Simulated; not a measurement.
# Phonon branches of Li₂S

Li₂S (space group Fm3̄m, No. 225), a = 5.567 Å. The phonons were computed with LDA by linear response on a 4 × 4 × 4 mesh of wavevectors (a plane-wave cutoff of 1007 eV and 8 × 8 × 8 k-points). Acoustic and optical branches have colours of their own. The density of states beside it is slightly smoothed.

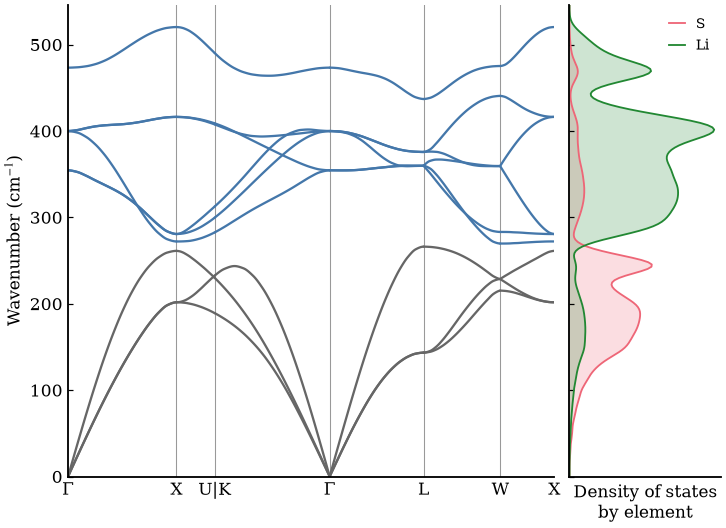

**What is the highest frequency on the path, in cm⁻¹ and in THz?** 520 cm⁻¹, which is 15.60 THz.

**How many atoms does the primitive cell hold, judging by the number of branches?** Three: there are 9 branches, three for each atom.

**What do the slopes of the acoustic branches at Γ tell?** The slopes of the acoustic branches next to Γ give speeds of sound towards X of 4.6 km/s for the two transverse waves and 7.3 km/s for the longitudinal one.

**Which of the acoustic branches coincide along a line from Γ?** Along Γ–X, for example, the two lowest branches coincide: they are the transverse acoustic pair, which reaches 202 cm⁻¹ at X.

In the lowest 30 % of the frequency range S has 76 % of the density of states, in the highest quarter Li has 94 %. The LO–TO splitting is included. It puts the highest mode at Γ, approached from X, at 473 cm⁻¹; without it all modes there would lie at 400 cm⁻¹ or below.

Run time: 2.6 min on 4 threads of Arm Neoverse V1, shared host (DFPT phonons, LDA, Li2S, 3 atoms, k-mesh 8×8×8, cutoff 1006.8 eV, q-mesh 4×4×4).
